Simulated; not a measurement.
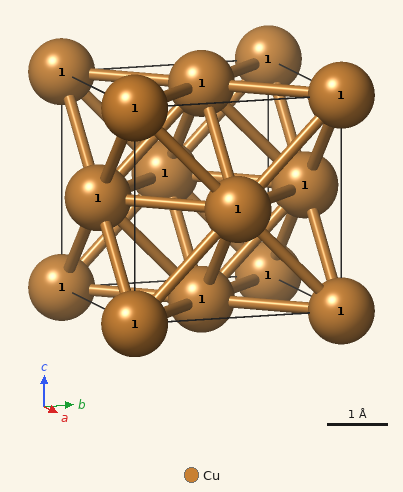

Fig. 1: The structure (ball-and-stick view of the cell 4 times as large as that of the calculation, set on its symmetry axes, seen slightly off an axis; atoms are numbered from 1 in the order of the input). Near neighbours in the crystal (not all of them lie inside the picture): Cu has 12 Cu at 2.61 Å.

## Single-point calculation, with input and output: Cu

The run: single-point calculation of Cu (Fm-3m, 1 atom in the cell). Method and program: DFT, r2SCAN, PAW, plane waves, scalar-relativistic, no spin polarisation.

The structure derives from an entry of the Crystallography Open Database. It belongs to a series of runs on one base structure; here: mixing history raised to 8. Figures and captions count atoms from 1; the log counts them from 0 in places.

Input
```yaml
crystal:
  lattice:
    - [0.0, 1.846, 1.846]
    - [1.846, 0.0, 1.846]
    - [1.846, 1.846, 0.0]
  atoms:
    - { symbol: Cu, position: [0.0, 0.0, 0.0] }
hamiltonian:
  xc: r2scan
  pseudopotentials: { kind: paw }
basis:
  ecutwfc: 500
kpoints:
  mp_grid: { grid: [14, 14, 14] }
scf:
  occupations: { method: gaussian, width: 0.1 }
  lower_state_search: "off"
  algorithm: density_mixing
  max_iter: 100
  mixing: { algorithm: anderson, ndim: 8, beta: 0.5, preconditioner: none }
output:
  forces: true
  stress: true
```

Launch command:
```bash
dft run input.yaml --threads 2 --pin off --max-ram 5120MiB --backend cpu --events-out ev --progress --plain --runs-dir out
```

The program's output
```
Engine: dft, aarch64-unknown-linux-gnu
Pseudopotentials: kind: paw
Pseudopotential: Cu, paw, valence charge 19, recommended cutoff 500 eV (meta_gga), Cu.paw
Functional definition: r2SCAN
  parameter k0 = 0.174
  parameter k1 = 0.065
  parameter a1 = 4.9479
  exchange = r2scan_x(k0 = k0, k1 = k1, a1 = a1)
  correlation = r2scan_c
Crystal: 1 atoms, lattice volume = 12.581 Å³
Basis set: ecut = 500 eV, 331 PW (Γ), exchange–correlation on 80×80×80 points (64 copies of the dense FFT grid, shifted against one another)
Bands: 14, of which v1, the nominal top of the filled ones, is band 10 counted from 1 (9 counted from 0)
Symmetry: 48 space group operations
Space group: Fm-3m (ITA 225), of the structure as read, at distance tolerance 2.3e-5 Å
k-points: 104 of 2744
Non-local potential: Cu, projectors of the file, l = 0: 3, l = 1: 2, l = 2: 3, l = 3: 1
PAW form: soft (Blöchl's): semilocal exchange-correlation on the pseudo side does not see the compensation charge
PAW frozen core: Cu, regenerated for the run's functional (the file was generated under x = pbe(κ = 0.804, μ = 0.2195149727645171), c = pbe(β = 0.06672455060314922))
PAW one-centre angular grid: Cu, 590 points (default); XC on 160 Gauss nodes
Initial density: superposition of atomic densities (neutral atoms: chi_scale 0, normalization atom), corrected by the library's trained network
Initial wavefunctions: pseudopotential atomic-orbital guess
Functional: x = r2scan, c = r2scan; τ floored in thin density (d = 2e-4 eV/Å³)
SCF iter   1: F=-6631.115202 eV  HF=-6631.211209 eV  |F-HF|=9.60e-2  |Δ(HF+E_count)|=         —  Δρ=4.02e-2  dr2=1.13e-1  dr2_τ=1.02e-3  ethr=1.77e-3  ⟨swp⟩=5.2  Hψ=7559  notcnv=0
SCF iter   2: F=-6631.052130 eV  HF=-6631.227962 eV  |F-HF|=1.76e-1  |Δ(HF+E_count)|=   1.68e-2  Δρ=4.28e-2  dr2=1.27e-1  dr2_τ=1.15e-3  ethr=5.94e-4  ⟨swp⟩=2.1  Hψ=3658  notcnv=0  defer=42  κ⁻¹=1.0e0(r=1)
SCF iter   3: F=-6631.188178 eV  HF=-6631.191807 eV  |F-HF|=3.63e-3  |Δ(HF+E_count)|=   3.62e-2  Δρ=8.67e-3  dr2=5.26e-3  dr2_τ=2.79e-5  ethr=5.94e-4  ⟨swp⟩=2.2  Hψ=2989  notcnv=0  defer=42  κ⁻¹=1.1e-3(r=2)
SCF iter   4: F=-6631.190243 eV  HF=-6631.191156 eV  |F-HF|=9.13e-4  |Δ(HF+E_count)|=   6.50e-4  Δρ=4.39e-3  dr2=1.34e-3  dr2_τ=7.21e-6  ethr=2.77e-5  ⟨swp⟩=1.0  Hψ=2192  notcnv=0  defer=41  κ⁻¹=2.9e-5(r=3)
SCF iter   5: F=-6631.190962 eV  HF=-6631.190971 eV  |F-HF|=9.09e-6  |Δ(HF+E_count)|=   1.86e-4  Δρ=4.12e-4  dr2=1.34e-5  dr2_τ=1.22e-7  ethr=7.05e-6  ⟨swp⟩=2.3  Hψ=2400  notcnv=0  defer=41  κ⁻¹=4.4e-7(r=4)
SCF iter   6: F=-6631.190961 eV  HF=-6631.190967 eV  |F-HF|=5.42e-6  |Δ(HF+E_count)|=   4.11e-6  Δρ=3.19e-4  dr2=7.66e-6  dr2_τ=3.49e-8  ethr=7.06e-8  ⟨swp⟩=1.0  Hψ=1429  notcnv=0  defer=41  κ⁻¹=2.9e-7(r=5)
SCF iter   7: F=-6631.190965 eV  HF=-6631.190965 eV  |F-HF|=4.40e-9  |Δ(HF+E_count)|=   1.22e-6  Δρ=1.40e-5  dr2=1.28e-8  dr2_τ=1.20e-9  ethr=5.26e-10  ⟨swp⟩=3.0  Hψ=5183  notcnv=0
SCF 1 converged in 7 iterations: F = -6631.190965 eV  dr2 = 1.28e-8
  greatest PAW one-centre occupation: 1.000 electrons in one spin orbital (limit 2), on the Cu atom at site 0 (counted from 0), in its partial waves of l = 0
```

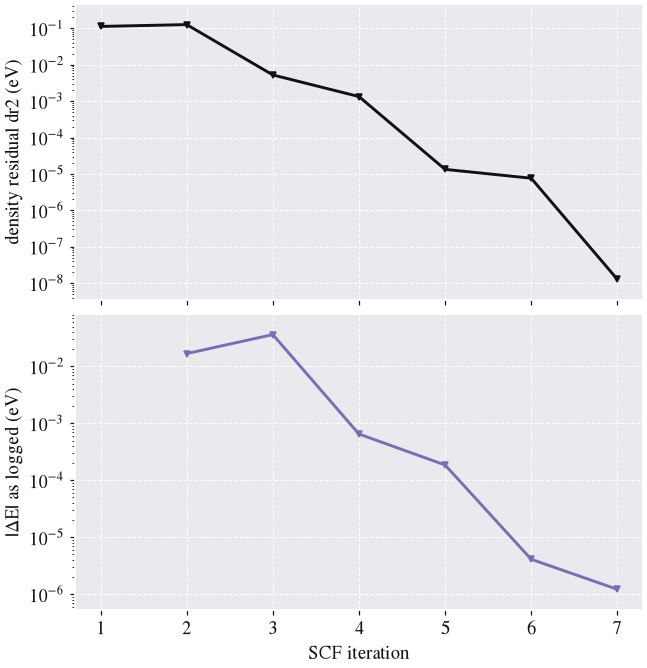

Fig. 2: Convergence of the self-consistent field: density residual dr2 and size of the energy change against the SCF iteration. The residual falls almost steadily, with no more than small rises.

```
SCF converged after 7 iterations
Stability not checked: this state was not tested for a lower state beside it, because the mixer in use, unlike msr1, does not test its closes by its own steps (another_mixer; see scf.mixing.algorithm and scf.lower_state_search)
Free energy (F): -6631.190965 eV
Harris-Foulkes:  -6631.190965 eV  (|F-HF|=4.40e-9)
Internal energy: -6631.189706 eV  (E = F + TS)
E sigma→0 (E₀):  -6631.190336 eV
Entropy (-TS):   -0.001260 eV (-1.260 meV/atom)
Fermi energy:    15.182613 eV
--- Per-component energies (eV) ---
  E_band       = -407.813515
  E_kinetic    = 298.901355
  E_local      = -4177.239299  (includes V_loc(G=0)·N_el)
  E_nonlocal   = 396.503254
  E_hartree    = 1841.076226
  E_xc         = -83.048376
  E_vxc        = -123.517338  (∫ρ·V_xc dr)
  E_paw        = -1679.378710  (= ΣΔE_a)
  E_vpaw       = -493.499724  (= ΣTr[D̂ρ^β])
  E_aug_tail   = 0.000124  (compensation charges beyond the density's cutoff)
  E_vtau       = 8.876142  (kinetic-family band-sum trace: ∫τ·v_τ [+ j·A + Jᵃ·Aᵃ] dr)
  E_ewald      = -3227.703172
  E_core_change = -0.301108  (= ΣΔE_core)
  E_smearing   = -0.001260  (= −TS)
  E_closure    = 0.000000  (closes the sum)
  Σ components = -6631.190965   (vs F -6631.190965, Δ=0.00e0)
--- Forces (eV/Å), atoms counted from 1 ---
  atom   1  Cu    -0.00000000     0.00000000    -0.00000000
  max |Σ_I F_I| component: 2.38e-31 eV/Å
--- Stress (GPa, compression-positive) ---
      -12.180307       0.000000       0.000000
        0.000000     -12.180307      -0.000000
        0.000000      -0.000000     -12.180307
  P = ⅓ Tr σ = -12.1803 GPa (-121.803 kbar)
```

Results in brief

```json
{"quantity": "outcome", "value": "converged"}
{"quantity": "space group (tolerance 0.01 Å)", "value": "Fm-3m (225)"}
{"quantity": "electrons treated", "value": "19"}
{"quantity": "free energy", "value": "−6631.1910 eV"}
{"quantity": "Fermi energy", "value": "15.183 eV"}
{"quantity": "pressure", "value": "−12.18 GPa"}
{"quantity": "largest force (length of the vector)", "value": "under 0.001 eV/Å"}
{"quantity": "hardware", "value": "2 threads of Arm Neoverse V2, 24 GiB of memory available, shared host"}
{"quantity": "wall time", "value": "1.2 s (CPU time 2.2 s)"}
{"quantity": "peak memory", "value": "0.31 GiB"}
```

Notes

The cell is under a tension of 12.2 GPa at this level, so it is not at its equilibrium volume.
